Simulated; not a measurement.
# How the atoms sit in BaTiO₃

Barioperovskite (BaTiO₃) (space group Amm2, No. 38); a = 3.924 Å, b = 5.588 Å and c = 5.598 Å. The picture shows the structure after relaxing cell and atoms with LDA.

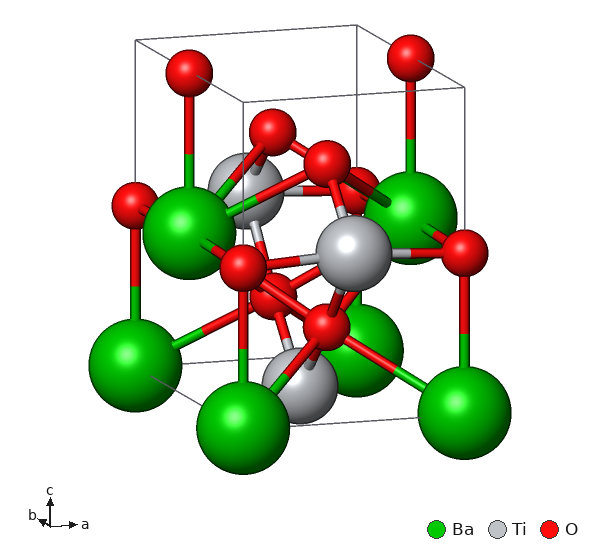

An atom on a face belongs half to this cell, one on an edge a quarter and one at a corner an eighth, since the neighbouring cells share it. That gives:

| element | place | drawn | share of each | atoms |
| --- | --- | --- | --- | --- |
| Ba | on an edge | 4 | 1/4 | 1 |
| Ba | on a face | 2 | 1/2 | 1 |
| Ti | on a face | 2 | 1/2 | 1 |
| Ti | inside | 1 | 1 | 1 |
| O | on an edge | 4 | 1/4 | 1 |
| O | on a face | 2 | 1/2 | 1 |
| O | inside | 4 | 1 | 4 |

So the cell holds 2 Ba, 2 Ti and 6 O, which is two formula units of BaTiO₃.

Its volume is 122.76 Å³ and the atoms in it weigh 466.38 u, so the density is 466.38 × 1.6605 / 122.76 = 6.31 g/cm³.

Run time: 30 s on 4 threads of Arm Neoverse V1, shared host (cell relaxation, LDA, BaTiO3, 5 atoms, k-mesh 8×8×8, cutoff 420 eV).
